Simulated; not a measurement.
# CoCl2: one candidate structure, part 2 of 2

Where does CoCl2 go from the start given, structure listed in a database for this formula (R-3m, No. 166)?

DFT r2SCAN, scalar-relativistic, plane waves, PAW.

## (3) Relaxing cell and atoms

input.yaml reads:

```yaml
crystal:
  lattice:
    - [1.7739529591, 1.0241922184, 5.9250949398]
    - [-1.7739529591, 1.0241922184, 5.9250949398]
    - [0.0, -2.0483844369, 5.9250949398]
  atoms:
    - { symbol: Co, position: [0.0, 0.0, 0.0], spin: 2.87 }
    - { symbol: Cl, position: [0.74081789, 0.74081789, 0.74081789], spin: 0.16 }
    - { symbol: Cl, position: [0.25918211, 0.25918211, 0.25918211], spin: 0.16 }
basis:
  ecutwfc: 500
kpoints:
  mp_grid: { grid: [12, 12, 12] }
hamiltonian:
  xc: r2scan
scf:
  occupations: { method: gaussian, width: 0.02 }
output:
  forces: true
  stress: true
  eigenvalues: true
  populations: true
magnetization:
  spin_polarized: true
relax:
  adjacent_minimum: "off"
  f_tol: 0.01
  max_steps: 80
  cell: { stress_tol: 0.05 }
```

On the command line:

```bash
dft run input.yaml --threads 1 --pin off --max-ram 2560MiB --backend cpu --events-out ev --progress --plain --runs-dir out
```

Output:

```text
Warning: RAYON_NUM_THREADS=1 ignored (pool sized by the plan → 1); use --threads N
basis.fft_grid_basis auto: the FFT boxes are laid along the combinations [[1, 0, -1], [0, 1, -1], [0, 0, 1]] of the cell's own vectors, 3.548, 3.548 and 6.269 Å long. The dense box has 27×27×48 points. Along the cell's own vectors, as sized, it would have 48×48×48, 3.16 times as many. Of the 12 symmetry operations that the crystal satisfies within crystal.symmetry.tolerance (time reversal apart; of a slab, those that keep its plane) the dense box along the cell's own vectors carries 12, and the one as laid loses 8 of those. basis.fft_grid_basis: typed keeps the cell's own vectors: state it where this run's energies or levels are differenced outside the engine with another run's, or held beside a run that keeps those vectors.
Engine: dft, aarch64-unknown-linux-gnu
Pseudopotentials: kind: paw
Pseudopotential: Co, paw, valence charge 17, recommended cutoff 500 eV (meta_gga), Co.paw
Pseudopotential: Cl, paw, valence charge 7, recommended cutoff 500 eV (meta_gga), Cl.paw
Functional definition: r2SCAN
  parameter k0 = 0.174
  parameter k1 = 0.065
  parameter a1 = 4.9479
  exchange = r2scan_x(k0 = k0, k1 = k1, a1 = a1)
  correlation = r2scan_c
Crystal: 3 atoms, lattice volume = 64.591 Å³
Basis set: ecut = 500 eV, 1665 PW (Γ), FFT grids on a1−a3, a2−a3, a3, exchange–correlation on 108×108×192 points (64 copies of the dense FFT grid, shifted against one another)
Bands: 22, of which v1, the nominal top of the filled ones, is band 16 counted from 1 (15 counted from 0)
Symmetry: 12 space group operations
Space group: R-3m (ITA 166), of the structure as read, at distance tolerance 4.0e-5 Å
Magnetic group: BNS 166.97 (UNI 1327), of the structure as read, at distance tolerance 4.0e-5 Å
k-points: 189 of 1728
Non-local potential: Co, projectors of the file, l = 0: 3, l = 1: 2, l = 2: 3, l = 3: 1
Non-local potential: Cl, projectors of the file, l = 0: 2, l = 1: 2, l = 2: 2
PAW form: soft (Blöchl's): semilocal exchange-correlation on the pseudo side does not see the compensation charge
PAW frozen core: Co, regenerated for the run's functional (the file was generated under x = pbe(κ = 0.804, μ = 0.2195149727645171), c = pbe(β = 0.06672455060314922))
PAW frozen core: Cl, regenerated for the run's functional (the file was generated under x = pbe(κ = 0.804, μ = 0.2195149727645171), c = pbe(β = 0.06672455060314922))
PAW one-centre angular grid: Co, 590 points (default); XC on 160 Gauss nodes
PAW one-centre angular grid: Cl, 302 points (default); XC on 160 Gauss nodes
Initial density: superposition of atomic densities (chi_scale 0.1, normalization cell, long waves kept (reshape's long-wave potential 0.25 eV rms))
Starting moments: Σ|m| = 3.19 μB on 3 of 3 sites
Initial wavefunctions: pseudopotential atomic-orbital guess
Functional: x = r2scan, c = r2scan; τ floored in thin density (d = 2e-4 eV/Å³)
SCF iter   1: F=—  HF=-7302.196923 eV  |F-HF|=—  |Δ(HF+E_count)|=         —  Δρ=1.22e-1 (↑6.90e-2 ↓1.22e-1)  dr2=2.35e1  dr2_τ=5.23e-2  dr2_m=5.04e-1  M=2.725 μB ∫|m|=2.725 μB  β_m=1.00  ethr=3.10e-3  ⟨swp⟩=6.2  Hψ=40362  notcnv=0
Mixer restart at iter 1: flushing history
preconditioner: auto → Kerker (q_TF=auto, 2.414 Å⁻¹)  [metal: Δε(μ)=0.000 eV  Ē_g=12.079 eV  σ=0.020 eV  W_gap=0.01  n_scr=16 (ndim 8)  ℏωp=22.2 eV  f_vac=0.116  D(μ)=9.04/eV (n_scr^D=140)]
spin=Collinear: Kerker preconditioning applied to the charge; magnetization (m = ρ↑ − ρ↓) channel mixes plain (no charge-response kernel on spin).
SCF iter   2: F=—  HF=-7301.346717 eV  |F-HF|=—  |Δ(HF+E_count)|=   8.50e-1  Δρ=4.60e-2 (↑4.60e-2 ↓2.64e-2)  dr2=5.85e0  dr2_τ=5.69e-2  dr2_m=1.47e-1  M=2.998 μB ∫|m|=3.027 μB  β_m=1.00  ethr=3.10e-3  ⟨swp⟩=3.0  Hψ=20550  notcnv=0  defer=737  κ⁻¹=1.0e0(r=1)
SCF iter   3: F=—  HF=-7300.977797 eV  |F-HF|=—  |Δ(HF+E_count)|=   3.69e-1  Δρ=2.35e-2 (↑1.83e-2 ↓2.35e-2)  dr2=1.47e0  dr2_τ=9.99e-3  dr2_m=3.64e-2  M=3.000 μB ∫|m|=3.082 μB  β_m=1.00  ethr=3.10e-3  ⟨swp⟩=3.1  Hψ=18371  notcnv=0  defer=727  κ⁻¹=9.9e-2(r=2)
SCF iter   4: F=—  HF=-7301.038922 eV  |F-HF|=—  |Δ(HF+E_count)|=   6.11e-2  Δρ=2.00e-2 (↑1.55e-2 ↓2.00e-2)  dr2=6.62e-1  dr2_τ=1.01e-2  dr2_m=6.69e-3  M=3.000 μB ∫|m|=3.086 μB  β_m=1.00  ethr=3.10e-3  ⟨swp⟩=2.0  Hψ=12945  notcnv=0  defer=725  κ⁻¹=1.1e-2(r=3)
SCF iter   5: F=—  HF=-7301.487251 eV  |F-HF|=—  |Δ(HF+E_count)|=   4.48e-1  Δρ=1.18e-2 (↑1.05e-2 ↓1.18e-2)  dr2=1.95e-1  dr2_τ=2.07e-3  dr2_m=3.88e-2  M=3.000 μB ∫|m|=3.058 μB  β_m=1.00  ethr=2.14e-3  ⟨swp⟩=2.7  Hψ=15154  notcnv=0  defer=736  κ⁻¹=2.0e-3(r=4)
SCF iter   6: F=—  HF=-7301.626953 eV  |F-HF|=—  |Δ(HF+E_count)|=         —  Δρ=8.07e-3 (↑4.27e-3 ↓8.07e-3)  dr2=1.19e-1  dr2_τ=4.71e-4  dr2_m=5.98e-3  M=3.000 μB ∫|m|=3.049 μB  β_m=1.00  ethr=6.29e-4  ⟨swp⟩=2.0  Hψ=17713  notcnv=0  defer=738
Mixer restart at iter 6: flushing history
SCF iter   7: F=—  HF=-7301.646625 eV  |F-HF|=—  |Δ(HF+E_count)|=   1.97e-2  Δρ=5.46e-3 (↑4.25e-3 ↓5.46e-3)  dr2=8.91e-2  dr2_τ=3.46e-4  dr2_m=2.99e-4  M=3.000 μB ∫|m|=3.050 μB  β_m=1.00  ethr=3.83e-4  ⟨swp⟩=1.4  Hψ=9607  notcnv=0  defer=729  κ⁻¹=1.0e0(r=1)
SCF iter   8: F=—  HF=-7301.661086 eV  |F-HF|=—  |Δ(HF+E_count)|=   1.45e-2  Δρ=2.34e-3 (↑2.34e-3 ↓2.03e-3)  dr2=2.63e-2  dr2_τ=8.54e-5  dr2_m=6.49e-5  M=3.000 μB ∫|m|=3.048 μB  β_m=1.00  ethr=2.87e-4  ⟨swp⟩=3.0  Hψ=13576  notcnv=0  defer=782  κ⁻¹=1.5e-1(r=2)
SCF iter   9: F=—  HF=-7301.652551 eV  |F-HF|=—  |Δ(HF+E_count)|=   8.53e-3  Δρ=2.37e-3 (↑1.87e-3 ↓2.37e-3)  dr2=8.96e-3  dr2_τ=1.47e-4  dr2_m=7.81e-5  M=3.000 μB ∫|m|=3.048 μB  β_m=1.00  ethr=8.47e-5  ⟨swp⟩=3.5  Hψ=17392  notcnv=0  defer=789  κ⁻¹=6.4e-3(r=3)
SCF iter  10: F=—  HF=-7301.658605 eV  |F-HF|=—  |Δ(HF+E_count)|=   6.05e-3  Δρ=1.59e-3 (↑1.34e-3 ↓1.59e-3)  dr2=7.40e-3  dr2_τ=6.18e-5  dr2_m=1.71e-5  M=3.000 μB ∫|m|=3.049 μB  β_m=1.00  ethr=2.89e-5  ⟨swp⟩=2.0  Hψ=10221  notcnv=0  defer=788  κ⁻¹=2.1e-3(r=4)
SCF iter  11: F=—  HF=-7301.661759 eV  |F-HF|=—  |Δ(HF+E_count)|=   3.15e-3  Δρ=7.29e-4 (↑4.95e-4 ↓7.29e-4)  dr2=3.12e-3  dr2_τ=6.66e-6  dr2_m=2.77e-5  M=3.000 μB ∫|m|=3.050 μB  β_m=1.00  ethr=2.39e-5  ⟨swp⟩=2.2  Hψ=12220  notcnv=0  defer=788  κ⁻¹=7.2e-4(r=5)
SCF iter  12: F=—  HF=-7301.661314 eV  |F-HF|=—  |Δ(HF+E_count)|=   4.44e-4  Δρ=4.21e-4 (↑3.47e-4 ↓4.21e-4)  dr2=5.73e-4  dr2_τ=4.28e-6  dr2_m=5.88e-6  M=3.000 μB ∫|m|=3.049 μB  β_m=1.00  ethr=1.01e-5  ⟨swp⟩=2.5  Hψ=12496  notcnv=0  defer=788  κ⁻¹=3.8e-4(r=6)
SCF iter  13: F=—  HF=-7301.661464 eV  |F-HF|=—  |Δ(HF+E_count)|=   1.50e-4  Δρ=2.13e-4 (↑2.05e-4 ↓2.13e-4)  dr2=5.73e-5  dr2_τ=9.82e-7  dr2_m=8.10e-7  M=3.000 μB ∫|m|=3.049 μB  β_m=1.00  ethr=1.85e-6  ⟨swp⟩=2.1  Hψ=11995  notcnv=0  defer=788  κ⁻¹=2.7e-4(r=7)
SCF iter  14: F=—  HF=-7301.661525 eV  |F-HF|=—  |Δ(HF+E_count)|=   6.14e-5  Δρ=1.46e-4 (↑1.46e-4 ↓1.31e-4)  dr2=3.05e-5  dr2_τ=3.83e-7  dr2_m=4.09e-7  M=3.000 μB ∫|m|=3.050 μB  β_m=1.00  ethr=1.85e-7  ⟨swp⟩=2.4  Hψ=12994  notcnv=0  defer=788  κ⁻¹=4.9e-5(r=8)
SCF iter  15: F=—  HF=-7301.661526 eV  |F-HF|=—  |Δ(HF+E_count)|=   7.10e-7  Δρ=7.26e-5 (↑5.61e-5 ↓7.26e-5)  dr2=3.45e-6  dr2_τ=1.19e-7  dr2_m=2.72e-7  M=3.000 μB ∫|m|=3.050 μB  β_m=1.00  ethr=9.83e-8  ⟨swp⟩=2.0  Hψ=14093  notcnv=0  defer=788  κ⁻¹=1.3e-5(r=8)
SCF iter  16: F=—  HF=-7301.661528 eV  |F-HF|=—  |Δ(HF+E_count)|=   2.09e-6  Δρ=4.07e-5 (↑4.07e-5 ↓3.61e-5)  dr2=1.21e-6  dr2_τ=3.06e-8  dr2_m=1.26e-8  M=3.000 μB ∫|m|=3.050 μB  β_m=1.00  ethr=1.11e-8  ⟨swp⟩=2.2  Hψ=13509  notcnv=0  defer=788  κ⁻¹=1.1e-5(r=8)
SCF iter  17: F=—  HF=-7301.661530 eV  |F-HF|=—  |Δ(HF+E_count)|=   2.08e-6  Δρ=2.53e-5 (↑2.21e-5 ↓2.53e-5)  dr2=6.13e-7  dr2_τ=1.23e-8  dr2_m=2.44e-8  M=3.000 μB ∫|m|=3.049 μB  β_m=1.00  ethr=3.91e-9  ⟨swp⟩=2.5  Hψ=13990  notcnv=0  defer=788  κ⁻¹=4.6e-5(r=8)
SCF iter  18: F=—  HF=-7301.661530 eV  |F-HF|=—  |Δ(HF+E_count)|=   1.45e-7  Δρ=6.33e-6 (↑6.33e-6 ↓5.78e-6)  dr2=5.19e-8  dr2_τ=1.71e-9  dr2_m=3.70e-9  M=3.000 μB ∫|m|=3.050 μB  β_m=1.00  ethr=1.98e-9  ⟨swp⟩=2.5  Hψ=11562  notcnv=0  defer=788  κ⁻¹=6.5e-6(r=8)
SCF iter  19: F=-7301.661530 eV  HF=-7301.661530 eV  |F-HF|=2.54e-8  |Δ(HF+E_count)|=   4.95e-8  Δρ=5.29e-6 (↑3.95e-6 ↓5.29e-6)  dr2=1.57e-8  dr2_τ=1.21e-9  dr2_m=1.15e-9  M=3.000 μB ∫|m|=3.050 μB  ethr=1.67e-10  ⟨swp⟩=8.7  Hψ=40953  notcnv=0
SCF 1 converged in 19 iterations: F = -7301.661530 eV  dr2 = 1.57e-8
relax step   1: F+E_penalty+E_count = -7301.66153027 eV  Δ(F+E_penalty+E_count) = +0.000e0 eV  max|allowed force component| = 6.844e-3 eV/Å  Δτ_max = 0.0000 Å  P = +0.127 GPa  Ω = 64.591 Å³  (19 SCF iters, dr2 threshold 1.00e-7 eV, accepted)
[... 15 lines left out ...]
relax step   2: F+E_penalty+E_count = -7301.66159723 eV  Δ(F+E_penalty+E_count) = -6.695e-5 eV  max|allowed force component| = 7.116e-3 eV/Å  Δτ_max = 0.0050 Å  P = +0.061 GPa  Ω = 64.884 Å³  energy of the carried Pulay correction = -1.152e-4 eV  (6 SCF iters, dr2 threshold 8.88e-8 eV, accepted)
[... 14 lines left out ...]
relax step   3: F+E_penalty+E_count = -7301.66157707 eV  Δ(F+E_penalty+E_count) = +2.016e-5 eV  max|allowed force component| = 3.214e-3 eV/Å  Δτ_max = 0.0050 Å  P = -0.021 GPa  Ω = 65.221 Å³  energy of the carried Pulay correction = -2.517e-4 eV  (8 SCF iters, dr2 threshold 4.24e-8 eV, accepted)
[... 15 lines left out ...]
relax step   4: F+E_penalty+E_count = -7301.66183666 eV  Δ(F+E_penalty+E_count) = -2.596e-4 eV  max|allowed force component| = 3.200e-3 eV/Å  Δτ_max = 0.0000 Å  P = -0.019 GPa  Ω = 65.221 Å³  stress off target by 2.86e-2 GPa  SCF on the basis re-selected at this cell (its energy is not comparable with the rows above)  (11 SCF iters)
basis re-selected at this cell: Δ(F+E_penalty+E_count) = -2.596e-4 eV, ΔP = +0.003 GPa vs the last step (what re-selecting the basis moved, of the pressure what is left beyond the Pulay correction that the steps carried, after the strain that the cell walked since its last selection, with what the two solves' SCF thresholds leave and, on support functions, any second-order correction that the steps lacked; it is no measure of the basis error at this ecutwfc). This SCF's stress stands 2.86e-2 GPa from its target on what of the cell is left free (relax.cell.stress_tol is 5.00e-2 GPa) and its largest allowed force component is 3.20e-3 eV/Å (relax.f_tol is 1.00e-2 eV/Å): within both
SCF converged after 11 iterations
Stability not checked: this state was not tested for a lower state beside it, because the mixer in use, unlike msr1, does not test its closes by its own steps (another_mixer; see scf.mixing.algorithm and scf.lower_state_search)
Magnetization: 3.0000 μB (17.0000 up, 14.0000 down)
Absolute magnetization: 3.0470 μB (∫|ρ↑−ρ↓|, with the PAW one-centre terms)
Spin contamination: 0.0062 ħ² per cell (⟨S²⟩ above its minimum at these occupations)
Per-site moments (μB) at R_I (Å): [(2.607718626082976, 1.0054464000376724), (0.1415743019153228, 1.0054464000376724), (0.14157430191532294, 1.0054464000376726)]
Free energy (F): -7301.661837 eV
Harris-Foulkes:  -7301.661837 eV  (|F-HF|=1.82e-12)
Internal energy: -7301.661837 eV  (E = F + TS)
E sigma→0 (E₀):  -7301.661837 eV
Fermi energy:    5.107926 eV
--- Per-component energies (eV) ---
  E_band       = -535.531665
  E_kinetic    = 763.859916
  E_local      = -5595.345073  (includes V_loc(G=0)·N_el)
  E_nonlocal   = 525.225393
  E_hartree    = 2369.009983
  E_xc         = -361.401455
  E_vxc        = -491.849162  (∫ρ·V_xc dr)
  E_paw        = -2861.600869  (= ΣΔE_a)
  E_vpaw       = -503.304713  (= ΣTr[D̂ρ^β])
  E_aug_tail   = 0.000106  (compensation charges beyond the density's cutoff)
  E_vtau       = 27.861868  (kinetic-family band-sum trace: ∫τ·v_τ [+ j·A + Jᵃ·Aᵃ] dr)
  E_ewald      = -2140.841818
  E_core_change = -0.568020  (= ΣΔE_core)
  E_smearing   = -0.000000  (= −TS)
  E_closure    = -0.000000  (closes the sum)
  Σ components = -7301.661837   (vs F -7301.661837, Δ=0.00e0)
--- Forces (eV/Å), atoms counted from 1 ---
  atom   1  Co     0.00000000     0.00000000     0.00000000
  atom   2  Cl    -0.00000000     0.00000000    -0.00320007
  atom   3  Cl     0.00000000    -0.00000000     0.00320007
  max |Σ_I F_I| component: 6.47e-32 eV/Å
--- Stress (GPa, compression-positive) ---
       -0.028640       0.000000      -0.000000
        0.000000      -0.028640      -0.000000
       -0.000000      -0.000000       0.000488
  P = ⅓ Tr σ = -0.0189 GPa (-0.189 kbar)
--- Band table (eV; the first three rows and the last of 378) ---
  k-point 0 ↑: bands = ["-96.0097", "-58.2667", "-57.6125", "-57.6125", "-11.9073", "-10.9306", "-1.1077", "-0.2994", "-0.2994", "1.4324", "2.1149", "2.1149", "2.5772", "2.5772", "2.7142", "3.9521", "3.9521", "9.2220", "10.7477", "13.7895", "13.7895", "14.8525"]
  k-point 1 ↑: bands = ["-96.0097", "-58.2667", "-57.6127", "-57.6125", "-11.8605", "-10.9182", "-1.0417", "-0.3292", "-0.2837", "1.3674", "1.9185", "1.9777", "2.5397", "2.6724", "2.7368", "3.7760", "3.9080", "9.5218", "11.0567", "13.3084", "13.9669", "15.1414"]
  k-point 2 ↑: bands = ["-96.0096", "-58.2667", "-57.6132", "-57.6127", "-11.7273", "-10.8855", "-0.8580", "-0.3940", "-0.2414", "0.9823", "1.6316", "1.7450", "2.4760", "2.6824", "2.7620", "3.4508", "3.8244", "10.2288", "11.6848", "12.7748", "14.4206", "14.9511"]
  k-point 188 ↓: bands = ["-91.6201", "-53.6424", "-53.5616", "-53.5616", "-11.5999", "-10.8081", "0.1101", "1.5094", "1.5094", "1.9811", "2.7404", "2.7404", "3.6253", "3.6253", "6.0079", "7.2908", "7.2908", "11.0133", "11.1413", "13.8541", "14.3075", "14.3075"]
--- Relaxed structure (3 steps of the walk, 3 accepted, 1 SCFs on fresh bases) ---
  F+E_penalty+E_count = -7301.66183666 eV   max|allowed force component| = 3.200e-3 eV/Å   (the final SCF, on the basis selected at the relaxed cell)
  cell:  # Å, volume = 65.2213 Å³
    - [1.774766453698367, 1.0246618897746553, 5.977455765651606]
    - [-1.774766453698367, 1.0246618897746553, 5.977455765651606]
    - [-5.510144786106416e-34, -2.0493237795997525, 5.977455765642959]
  atoms:
    - { symbol: Co, position: [-3.1718194176683195e-35, 3.4628389717660894e-35, 4.757029902457079e-37] }
    - { symbol: Cl, position: [0.7402557529472833, 0.7402557529472833, 0.7402557529472833] }
    - { symbol: Cl, position: [0.2597442470527167, 0.2597442470527167, 0.2597442470527167] }
--- Löwdin populations: 3 sites ---
  site symbol       q [e]    m [muB]
     0     Co     15.8890     2.6117
     1     Cl      7.4754     0.1964
     2     Cl      7.4754     0.1964
  spilling = 0.005170 (of n_electrons = 31.000000)
```

It took 6 min on 1 thread of Arm Neoverse V2, shared host; peak memory 0.9 GiB.

Relaxation path:

```csv
step,E - E(step 1) (eV/cell),largest force component (eV/Å),pressure (GPa),volume (Å³)
1,0.0000,0.0068,0.13,64.59
2,-0.0001,0.0071,0.06,64.88
3,0.0000,0.0032,-0.02,65.22
4,-0.0003,0.0032,-0.02,65.22
```

Step 1 is the start. Step 4 repeats the geometry before it on a plane-wave basis chosen anew for that cell, so its energy need not be comparable with the rows above.

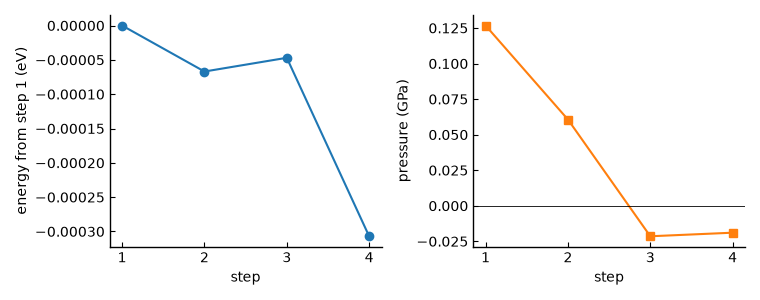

Energy and pressure along the relaxation.

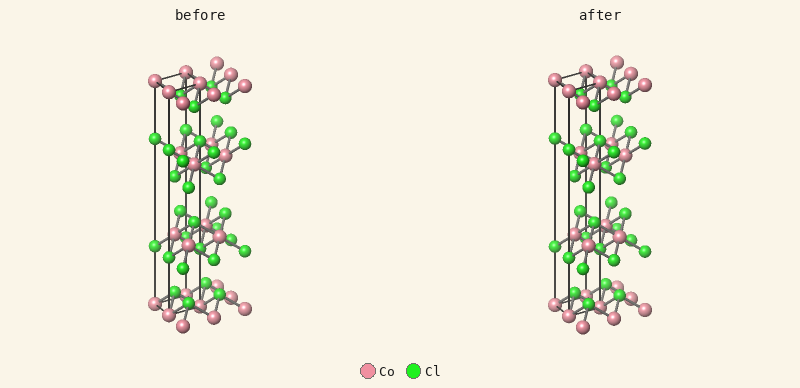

The structure before (left) and after (right) the relaxation, drawn at the same scale.

Lengths and angles in the start's conventional setting:

|  | before | after | change |
| --- | --- | --- | --- |
| a (Å) | 3.548 | 3.550 | 0.0 % |
| b (Å) | 3.548 | 3.550 | 0.0 % |
| c (Å) | 17.775 | 17.932 | +0.9 % |
| volume (Å³/atom) | 21.53 | 21.74 | +1.0 % |
| shortest distance (Å) | 2.436 | 2.437 | +0.1 % |
| space group (0.01 Å) | R-3m | R-3m | same |

The run keeps the 12 symmetry operations of the start, so it could not have lowered the symmetry.

Site by site:

```csv
atom,moment in the atom's sphere (μB),Löwdin electrons
Co1,2.61,15.89
Cl2,0.14,7.48
Cl3,0.14,7.48
```

The Löwdin counts miss 0.16 of the 31 electrons, which the atomic orbitals do not span, so they are no charges.

## (4) Results

The summary covers parts 1 to 2. Changes of volume or cell count from the first structure of part 1.

Formation energies count from the elements, computed with the same settings in runs not shown here.

| quantity | value |
| --- | --- |
| cell (conventional) | a = 3.550 Å, b = 3.550 Å, c = 17.932 Å, α = 90.00°, β = 90.00°, γ = 120.00° |
| space group | R-3m (No. 166) |
| volume | 21.74 Å³/atom |
| gap on the mesh | 1.55 eV |
| formation energy from the elements | -1.033 eV/atom |
| largest moment | 2.61 μB |

In words: The space group stayed R-3m, and from the first guess the volume went from 21.53 to 21.74 Å³/atom. With -1.03 eV/atom it lies under the elements, which doesn't yet make it stable against other compounds of them. The magnetic state reached may not be the lowest one.

These are semilocal Kohn-Sham gaps, which aren't the measured quantity. Such gaps usually fall short of the measured ones.
